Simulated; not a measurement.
# How CaF₂ expands on heating

Fluorite (CaF₂), cubic, space group Fm3̄m (No. 225), with a = 5.326 Å. Computed with LDA phonons in the quasi-harmonic approximation.

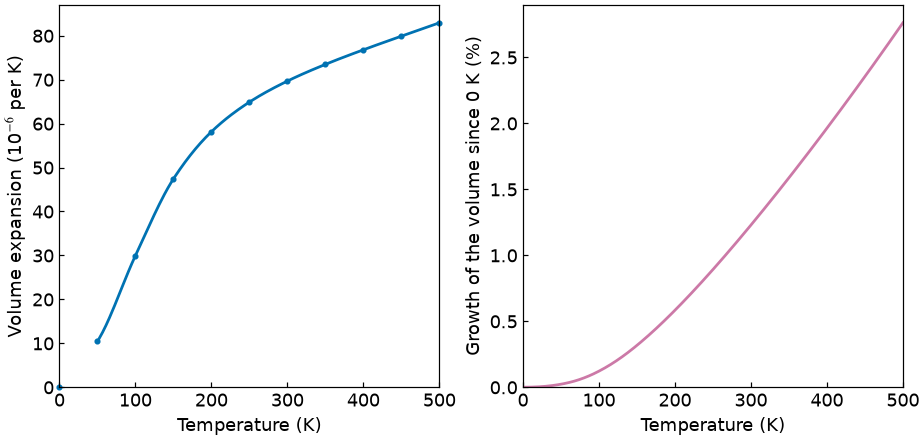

At 300 K the volume grows by 69.7 × 10⁻⁶ per kelvin, which is 23.2 × 10⁻⁶ for a length. From 0 to 500 K the volume grows by 2.76 % in all. The quasi-harmonic approximation behind this lets the phonons depend on the volume and on nothing else, which fails near melting.

Wall times in the study that this comes from, which may hold more runs than are used here (unnamed code, LDA, CaF2, 3 atoms), all on 8 threads of Intel Xeon at 2.70GHz, shared host:

| run | k-mesh | cutoff | q-mesh | runs | wall time |
| --- | --- | --- | --- | --- | --- |
| SCF | 6×6×6 | 420 eV | – | 1 | 0.42 s |
| cell relaxation | 8×8×8 | 420 eV | – | 2 | 1.1 to 2.8 s each |
| DFPT phonons and thermal expansion | 8×8×8 | 487.2 eV | 1×1×1 | 1 | 31 s |
